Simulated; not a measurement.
**Run report: LiNbO3, phonon calculation**

LiNbO3 (R-3c, 10 atoms in the cell), computed with DFT PBE, scalar-relativistic, plane waves, PAW, no spin polarisation.

The structure derives from a Materials Project entry. It belongs to a series of runs on one base structure; here: dielectric tensors at the zone centre.

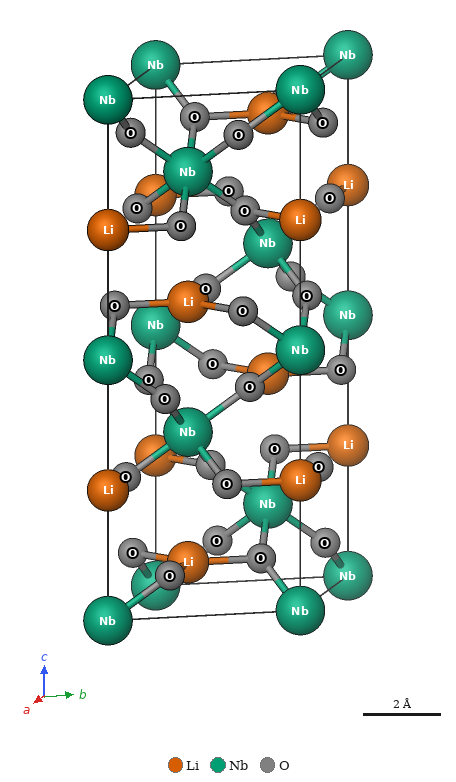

Figure 1. The input geometry (ball-and-stick view of the cell 3 times as large as that of the calculation, set on its symmetry axes, seen slightly off an axis). An atom can appear more than once, as a periodic image.

Input:
```yaml
crystal:
  lattice:
    - [2.6115006926, 1.5077506279, 4.5982845429]
    - [-2.6115006926, 1.5077506279, 4.5982845429]
    - [0.0, -3.0155012558, 4.5982845429]
  atoms:
    - { symbol: Li, position: [0.25, 0.25, 0.25] }
    - { symbol: Li, position: [0.75, 0.75, 0.75] }
    - { symbol: Nb, position: [0.5, 0.5, 0.5] }
    - { symbol: Nb, position: [0.0, 0.0, 0.0] }
    - { symbol: O, position: [0.1303704233, 0.3696295767, 0.75] }
    - { symbol: O, position: [0.3696295767, 0.75, 0.1303704233] }
    - { symbol: O, position: [0.8696295767, 0.6303704233, 0.25] }
    - { symbol: O, position: [0.25, 0.8696295767, 0.6303704233] }
    - { symbol: O, position: [0.6303704233, 0.25, 0.8696295767] }
    - { symbol: O, position: [0.75, 0.1303704233, 0.3696295767] }
basis:
  ecutwfc: 420
kpoints:
  mp_grid: { grid: [6, 6, 6] }
hamiltonian:
  xc: pbe
scf:
  occupations: { method: fixed }
output: {}
phonons:
  method: dfpt
  dielectric: true
  rigid_motions: translations
```

Hardware: 4 threads of Intel Xeon (Granite Rapids), 32 GiB of memory available, shared host.

Launched with:
```bash
dft run input.yaml --threads 4 --pin off --max-ram 10240MiB --backend cpu --events-out ev --progress --plain --runs-dir out
```

Log:
```
Engine: dft, x86_64-unknown-linux-gnu
Pseudopotentials: kind: paw
Pseudopotential: Li, paw, valence charge 3, recommended cutoff 420 eV (normal), Li.paw
Pseudopotential: Nb, paw, valence charge 13, recommended cutoff 420 eV (normal), Nb.paw
Pseudopotential: O, paw, valence charge 6, recommended cutoff 420 eV (normal), O.paw
Functional definition: PBE
  parameter kappa = 0.804
  parameter beta = 0.06672455060314922
  exchange = pbe_x(kappa = kappa, mu = beta*pi^2/3)
  correlation = pbe_c(beta = beta)
Crystal: 10 atoms, lattice volume = 108.634 Å³
Basis set: ecut = 420 eV, 2133 PW (Γ), exchange–correlation on 80×80×80 points (8 copies of the dense FFT grid, shifted against one another)
Bands: 44, of which v1, the nominal top of the filled ones, is band 34 counted from 1 (33 counted from 0)
Symmetry: 12 space group operations
k-points: 112 of 216 (irreducible under 1 space group operation, time reversal used)
Non-local potential: Li, projectors of the file, l = 0: 3, l = 1: 2, l = 2: 1
Non-local potential: Nb, projectors of the file, l = 0: 3, l = 1: 2, l = 2: 2, l = 3: 1
Non-local potential: O, projectors of the file, l = 0: 2, l = 1: 2, l = 2: 1
PAW form: soft (Blöchl's): semilocal exchange-correlation on the pseudo side does not see the compensation charge
PAW one-centre angular grid: Li, 110 points (default); XC on 64 Gauss nodes
PAW one-centre angular grid: Nb, 590 points (default); XC on 64 Gauss nodes
PAW one-centre angular grid: O, 110 points (default); XC on 64 Gauss nodes
Initial density: superposition of atomic densities (neutral atoms: chi_scale 0, normalization atom), corrected by the library's trained network
Initial wavefunctions: pseudopotential atomic-orbital guess
Functional: x = pbe(κ = 0.804, μ = 0.2195149727645171), c = pbe(β = 0.06672455060314922)
SCF iter   1: F=—  HF=-12929.181318 eV  |F-HF|=—  |Δ(HF+E_count)|=         —  Δρ=1.35e-3  dr2=7.27e-4  ethr=1.77e-3  ⟨swp⟩=4.4  Hψ=17253  notcnv=0  defer=779
preconditioner: auto → Resta (q_TF=auto, 2.523 Å⁻¹)  ε∞=5.7  [insulator: Δε(μ)=2.510 eV  Ē_g=11.430 eV  n_scr=26 (ndim 8)  ℏωp=24.7 eV  f_vac=0.011  ε∞_Penn≈5.7]
SCF iter   2: F=—  HF=-12929.182265 eV  |F-HF|=—  |Δ(HF+E_count)|=   9.46e-4  Δρ=7.32e-4  dr2=2.35e-4  ethr=1.07e-6  ⟨swp⟩=2.1  Hψ=9764  notcnv=0  defer=895
SCF iter   3: F=—  HF=-12929.182715 eV  |F-HF|=—  |Δ(HF+E_count)|=   4.50e-4  Δρ=2.66e-4  dr2=5.76e-5  ethr=3.45e-7  ⟨swp⟩=2.0  Hψ=7201  notcnv=0  defer=721
SCF iter   4: F=—  HF=-12929.182712 eV  |F-HF|=—  |Δ(HF+E_count)|=   2.30e-6  Δρ=7.03e-5  dr2=5.93e-6  ethr=8.47e-8  ⟨swp⟩=2.0  Hψ=6816  notcnv=0  defer=459
SCF iter   5: F=—  HF=-12929.182715 eV  |F-HF|=—  |Δ(HF+E_count)|=   2.58e-6  Δρ=2.64e-5  dr2=8.17e-7  ethr=8.73e-9  ⟨swp⟩=2.4  Hψ=8214  notcnv=0  defer=420
SCF iter   6: F=—  HF=-12929.182715 eV  |F-HF|=—  |Δ(HF+E_count)|=   2.42e-7  Δρ=1.18e-5  dr2=1.35e-7  ethr=1.20e-9  ⟨swp⟩=2.2  Hψ=5971  notcnv=0  defer=421
SCF iter   7: F=—  HF=-12929.182715 eV  |F-HF|=—  |Δ(HF+E_count)|=   5.06e-8  Δρ=2.10e-6  dr2=3.07e-9  ethr=1.98e-10  ⟨swp⟩=2.4  Hψ=7402  notcnv=0  defer=421
SCF iter   8: F=-12929.182715 eV  HF=-12929.182715 eV  |F-HF|=6.18e-11  |Δ(HF+E_count)|=   5.21e-9  Δρ=2.21e-7  dr2=3.88e-11  ethr=1.00e-12  ⟨swp⟩=12.3  Hψ=31256  notcnv=0
SCF 1 converged in 8 iterations: F = -12929.182715 eV  dr2 = 3.88e-11
  greatest PAW one-centre occupation: 1.000 electrons in one spin orbital (limit 2), on the Li atom at site 1 (counted from 0), in its partial waves of l = 0
NSCF: frozen V_eff on 6 k-points
DFPT response loops at Γ: preconditioner auto → Resta (q_TF=auto, 2.523 Å⁻¹)  ε∞=4.9 (no band partly filled); β = 1.00, the filter's whole step (`scf.mixing.beta` (0.50) is not read by the response loops at its default; to damp them type it under 1.00, their step now; it binds the ground state too); Broyden in place of MSR1
── the response to a field inside a basis, on 6×6×6 k-points: an SCF that follows is theirs, and a resumed run solves both again ──
Bands: 35, of which v1, the nominal top of the filled ones, is band 34 counted from 1 (33 counted from 0)
k-points: 28 of 216
Initial density: handed on by an earlier stage of this run
Initial wavefunctions: pseudopotential atomic-orbital guess (no wavefunctions were taken with the density)
Eigensolver: Dense (28 Hₖ)
SCF iter   1: F=—  HF=-12929.114308 eV  |F-HF|=—  |Δ(HF+E_count)|=         —  Δρ=3.69e-4  dr2=3.70e-5  ethr=1.00e-1
preconditioner: auto → Resta (q_TF=auto, 2.523 Å⁻¹)  ε∞=8.9  [insulator: Δε(μ)=2.630 eV  Ē_g=8.797 eV  n_scr=26 (ndim 8)  ℏωp=24.7 eV  f_vac=0.011  ε∞_Penn≈8.9]
SCF iter   2: F=—  HF=-12929.114326 eV  |F-HF|=—  |Δ(HF+E_count)|=   1.83e-5  Δρ=1.74e-4  dr2=1.38e-5  ethr=5.44e-8
SCF iter   3: F=—  HF=-12929.114333 eV  |F-HF|=—  |Δ(HF+E_count)|=   7.03e-6  Δρ=8.78e-5  dr2=2.79e-6  ethr=2.03e-8
SCF iter   4: F=—  HF=-12929.114336 eV  |F-HF|=—  |Δ(HF+E_count)|=   2.32e-6  Δρ=1.04e-5  dr2=1.41e-7  ethr=4.11e-9
SCF iter   5: F=-12929.114336 eV  HF=-12929.114336 eV  |F-HF|=5.77e-9  |Δ(HF+E_count)|=   8.25e-8  Δρ=2.19e-6  dr2=6.89e-9  ethr=2.07e-10
SCF 1 converged in 5 iterations: F = -12929.114336 eV  dr2 = 6.89e-9
DFPT response loops at Γ: preconditioner auto → Resta (q_TF=auto, 2.523 Å⁻¹)  ε∞=4.8 (no band partly filled); β = 1.00, the filter's whole step (`scf.mixing.beta` (0.50) is not read by the response loops at its default; to damp them type it under 1.00, their step now; it binds the ground state too); Broyden in place of MSR1
SCF converged after 8 iterations
Free energy (F): -12929.182715 eV
Harris-Foulkes:  -12929.182715 eV  (|F-HF|=6.18e-11)
Internal energy: -12929.182715 eV  (E = F + TS)
E sigma→0 (E₀):  -12929.182715 eV
Fermi energy:    7.161903 eV
--- Per-component energies (eV) ---
  E_band       = -539.483879
  E_kinetic    = 1882.427467
  E_local      = -4331.826753  (includes V_loc(G=0)·N_el)
  E_nonlocal   = 448.271964
  E_hartree    = 1465.867813
  E_xc         = -817.015475
  E_vxc        = -1020.404481  (∫ρ·V_xc dr)
  E_paw        = -7133.207651  (= ΣΔE_a)
  E_vpaw       = -449.702261  (= ΣTr[D̂ρ^β])
  E_aug_tail   = 0.014546  (compensation charges beyond the density's cutoff)
  E_ewald      = -4443.714626
  E_smearing   = -0.000000  (= −TS)
  E_closure    = -0.000000  (closes the sum)
  Σ components = -12929.182715   (vs F -12929.182715, Δ=0.00e0)
--- Band table (eV; the first three rows and the last of 112) ---
  k-point 0: bands = ["-47.3225", "-47.3089", "-35.7474", "-35.7456", "-23.5487", "-23.5487", "-23.5294", "-23.3900", "-23.3900", "-23.3489", "-9.8561", "-9.3305", "-9.3305", "-8.1520", "-8.1434", "-8.1434", "2.3328", "2.3328", "2.7010", "2.8410", "2.8410", "3.7343", "4.9278", "4.9278", "5.4947", "5.8435", "6.4072", "6.6853", "6.6853", "6.9122", "6.9122", "6.9598", "6.9598", "7.0908", "9.7162", "9.7162", "9.8845", "11.7813", "11.7813", "12.7319", "14.1602", "14.4730", "14.4730", "17.9455"]
  k-point 1: bands = ["-47.3216", "-47.3098", "-35.7473", "-35.7457", "-23.5391", "-23.5385", "-23.5177", "-23.4016", "-23.4011", "-23.3614", "-9.7519", "-9.2637", "-9.2600", "-8.2672", "-8.2392", "-8.2346", "2.5243", "2.5489", "2.8720", "2.9540", "2.9740", "3.7517", "4.7481", "4.8729", "5.2587", "5.7210", "6.1679", "6.3250", "6.5249", "6.7390", "6.8050", "6.8656", "7.0296", "7.1016", "9.9747", "10.0388", "10.1802", "11.8820", "11.8873", "12.5287", "14.4209", "14.5176", "14.5306", "17.5559"]
  k-point 2: bands = ["-47.3191", "-47.3123", "-35.7470", "-35.7461", "-23.5120", "-23.5104", "-23.4855", "-23.4325", "-23.4311", "-23.3952", "-9.4625", "-9.0819", "-9.0636", "-8.5898", "-8.4700", "-8.4687", "3.0274", "3.0446", "3.2587", "3.3565", "3.4534", "3.8529", "4.3227", "4.5804", "4.6387", "5.2492", "5.3718", "5.4706", "6.4395", "6.7447", "6.8008", "6.8044", "7.0319", "7.0463", "10.5895", "10.6359", "10.8180", "11.8025", "11.8235", "12.0394", "14.6784", "14.9374", "15.3408", "16.8043"]
  k-point 111: bands = ["-47.3157", "-47.3157", "-35.7465", "-35.7465", "-23.4708", "-23.4708", "-23.4708", "-23.4708", "-23.4423", "-23.4423", "-9.0604", "-9.0604", "-8.7734", "-8.7734", "-8.7734", "-8.7734", "3.5245", "3.5245", "3.5245", "3.5245", "3.9894", "3.9894", "4.3400", "4.3400", "4.3400", "4.3400", "4.7832", "4.7832", "6.5673", "6.5673", "6.8642", "6.8642", "6.8642", "6.8642", "11.3087", "11.3087", "11.5627", "11.5627", "11.5627", "11.5627", "15.7119", "15.7119", "15.7119", "15.7119"]
--- Phonons (Γ-DFPT): 7 representative perturbations + reference, on 112 of 216 k-points (Σ response iterations 27) ---
  k mesh reduced under 1 symmetry operation, with k and −k counted as one. Each operation leaves every solved perturbation unchanged. A smaller set is not considered because the run solves the response to a homogeneous field
  ASR residual: 1.229e-4 → 0.000e0 eV/Å²; symmetrization residual: 4.939e-5 eV/Å²
  ASR residual per site (eV/Å²): 7.53e-5 7.53e-5 1.23e-4 1.23e-4 5.30e-5 5.30e-5 5.30e-5 5.30e-5 5.30e-5 5.30e-5
  Γ frequencies (cm⁻¹): -212.76 -138.49 -138.49 -87.49 -17.63 0.00 0.00 0.00 174.93 174.93 194.27 194.27 275.39 366.98 366.98 368.40 398.89 398.89 402.80 402.80 405.35 409.95 451.30 457.46 457.46 492.65 492.65 527.43 527.43 847.90
  ε∞ (high-frequency dielectric tensor):
        6.137644    -0.000000     0.000000
        0.000000     6.137644     0.000000
        0.000000     0.000000     6.859736
  softest optical mode at Γ: -212.76 cm⁻¹; the repairs (sum rule, projections) moved no ω² at Γ by more than (7.82 cm⁻¹)²
  Born effective charges Z* (e; rows j = field, columns β = displacement):
    site 0:
         1.15503   -0.00000    0.00000
         0.00000    1.15503    0.00000
        -0.00000    0.00000    1.09834
    site 1:
         1.15503   -0.00000    0.00000
         0.00000    1.15503    0.00000
        -0.00000    0.00000    1.09834
    site 2:
         8.36899   -2.08671    0.00000
         2.08671    8.36899    0.00000
        -0.00000    0.00000    9.29028
    site 3:
         8.36899    2.08671   -0.00000
        -2.08671    8.36899    0.00000
         0.00000    0.00000    9.29028
    site 4:
        -1.78176   -0.00000    0.00000
        -0.00000   -4.56759   -2.40506
        -0.00000   -2.50617   -3.46287
    site 5:
        -3.87113    1.20630   -2.08285
         1.20630   -2.47822    1.20253
        -2.17041    1.25309   -3.46287
    site 6:
        -1.78176   -0.00000    0.00000
         0.00000   -4.56759   -2.40506
        -0.00000   -2.50617   -3.46287
    site 7:
        -3.87113   -1.20630    2.08285
        -1.20630   -2.47822    1.20253
         2.17041    1.25309   -3.46287
    site 8:
        -3.87113    1.20630   -2.08285
         1.20630   -2.47822    1.20253
        -2.17041    1.25309   -3.46287
    site 9:
        -3.87113   -1.20630    2.08285
        -1.20630   -2.47822    1.20253
         2.17041    1.25309   -3.46287
  Z* charge neutrality: 9.372e-3 e pre-enforcement
  solved inside a basis spanned on kpoints, on 6×6×6 k-points, its susceptibility summed on 10×10×10: ε∞ is read to err by 2.6e-2, Z* by 6.5e-2 e (field_mesh: kpoints solves on kpoints); Z* is corrected for what the basis lacks
  optical modes at Γ without the LO–TO term, one row a degenerate level:
      ω (cm⁻¹)  modes    IR ((D/Å)²/amu)
       -212.76      1           147.2935
       -138.49      2           204.5102
        -87.49      1             0.0000
        -17.63      1            13.7757
        174.93      2             0.0000
        194.27      2             3.3401
        275.39      1             0.0000
        366.98      2            50.8190
        368.40      1             0.0000
        398.89      2             0.0000
        402.80      2            42.2799
        405.35      1             0.0000
        409.95      1             0.0000
        451.30      1            47.9108
        457.46      2             0.0000
        492.65      2            48.7074
        527.43      2             0.0000
        847.90      1             0.0000
  optical modes at Γ + LO–TO along q̂ = [1.0000, 0.0000, 0.0000]:
      ω (cm⁻¹)  modes    IR ((D/Å)²/amu)
       -212.76      1           147.2935
       -138.49      1           102.2551
        -87.49      1             0.0000
        -17.63      1            13.7757
        174.93      2             0.0000
        189.90      1             0.1548
        194.27      1             1.6700
        274.22      1             4.1565
        275.39      1             0.0000
        366.98      1            25.4095
        368.40      1             0.0000
        387.18      1             0.3837
        398.89      2             0.0000
        402.80      1            21.1399
        405.35      1             0.0000
        409.95      1             0.0000
        451.30      1            47.9108
        457.46      2             0.0000
        462.99      1             2.2196
        492.65      1            24.3537
        527.43      2             0.0000
        801.19      1           167.9137
        847.90      1             0.0000
  optical modes at Γ + LO–TO along q̂ = [0.0000, 1.0000, 0.0000]:
      ω (cm⁻¹)  modes    IR ((D/Å)²/amu)
       -212.76      1           147.2935
       -138.49      1           102.2551
        -87.49      1             0.0000
        -17.63      1            13.7757
        174.93      2             0.0000
        189.90      1             0.1548
        194.27      1             1.6700
        274.22      1             4.1565
        275.39      1             0.0000
        366.98      1            25.4095
        368.40      1             0.0000
        387.18      1             0.3837
        398.89      2             0.0000
        402.80      1            21.1399
        405.35      1             0.0000
        409.95      1             0.0000
        451.30      1            47.9108
        457.46      2             0.0000
        462.99      1             2.2196
        492.65      1            24.3537
        527.43      2             0.0000
        801.19      1           167.9137
        847.90      1             0.0000
  optical modes at Γ + LO–TO along q̂ = [0.0000, 0.0000, 1.0000]:
      ω (cm⁻¹)  modes    IR ((D/Å)²/amu)
       -138.49      2           204.5102
        -87.49      1             0.0000
        -69.36      1             0.1582
        174.93      2             0.0000
        194.27      2             3.3401
        275.39      1             0.0000
        355.26      1             8.8118
        366.98      2            50.8190
        368.40      1             0.0000
        398.89      2             0.0000
        402.80      2            42.2799
        405.35      1             0.0000
        409.95      1             0.0000
        457.46      2             0.0000
        492.65      2            48.7074
        527.43      2             0.0000
        796.76      1           200.0099
        847.90      1             0.0000
```

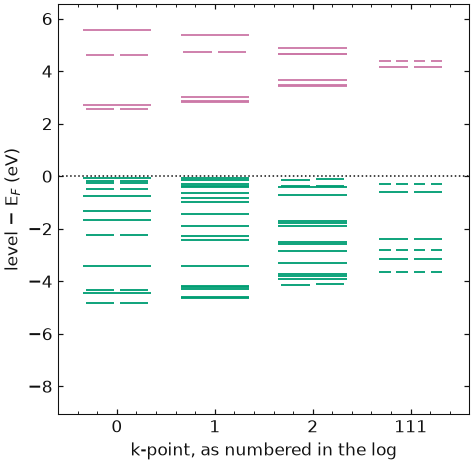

Figure 2. Kohn–Sham levels near the Fermi level (dotted) at the few k-points that the log prints; levels within 0.02 eV of each other stand side by side. Among these points the highest filled and lowest empty levels are 2.61 eV apart; the gap on the full mesh, 2.51 eV, has an edge at a point that isn't printed.

Key numbers:

```csv
quantity,value
outcome,converged
space group (tolerance 0.01 Å),R-3c (167)
electrons treated,68
free energy,−12929.1827 eV
Fermi energy,7.162 eV
gap on the k-point mesh,2.51 eV
"ε∞ (xx, yy, zz)","6.14, 6.14, 6.86"
wall time,1.7 min (CPU time 6.3 min)
peak memory,2.4 GiB
```
